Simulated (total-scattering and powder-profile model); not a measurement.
# BaMn₂As₂: G(r) from the crystal structure

BaMn₂As₂, tetragonal, space group I4/mmm (No. 139); a = 4.264 Å and c = 13.381 Å (computed by DFT). G(r) = 4πr(ρ(r) − ρ₀) was simulated for X-rays from the atoms' positions and thermal motion, cut at Q = 20 Å⁻¹ as a measurement would be.

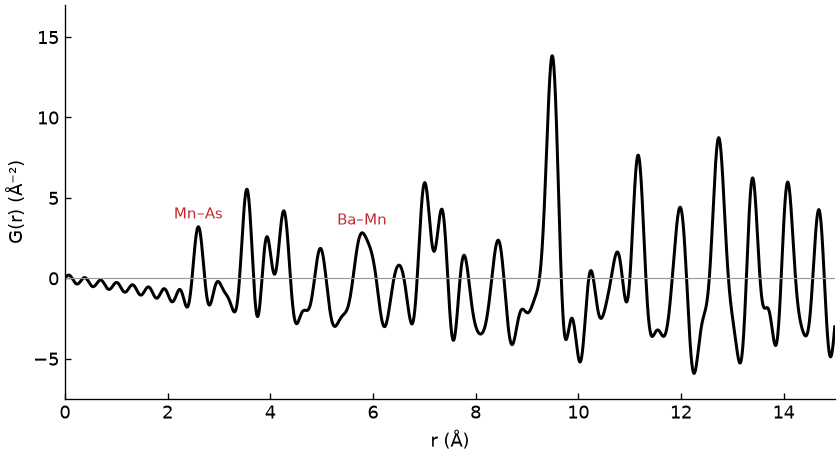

Mn–As pairs make the first peak, at 2.60 Å. In the structure Mn has four As neighbours at 2.61 Å. Next come Mn–Mn pairs at 3.01 Å. With X-rays a pair counts by the product of its electrons: Ba–Ba weighs 5.0 times as much as Mn–Mn. Below the first distance there are no pairs, so G(r) falls along −4πρ₀r, here with ρ₀ = 0.041 atoms/Å³; the ripples on that line and between the peaks come from the cut at Q = 20 Å⁻¹.

| pair | distance (Å) | neighbours per first atom |
| --- | --- | --- |
| Mn–As | 2.61 | 4 |
| Mn–Mn | 3.01 | 4 |
| Ba–As | 3.54 | 8 |
| As–As | 3.70 | 1 |
| Ba–Mn | 3.97 | 8 |
| As–As | 4.26 | 8 |
| Ba–Ba | 4.26 | 4 |
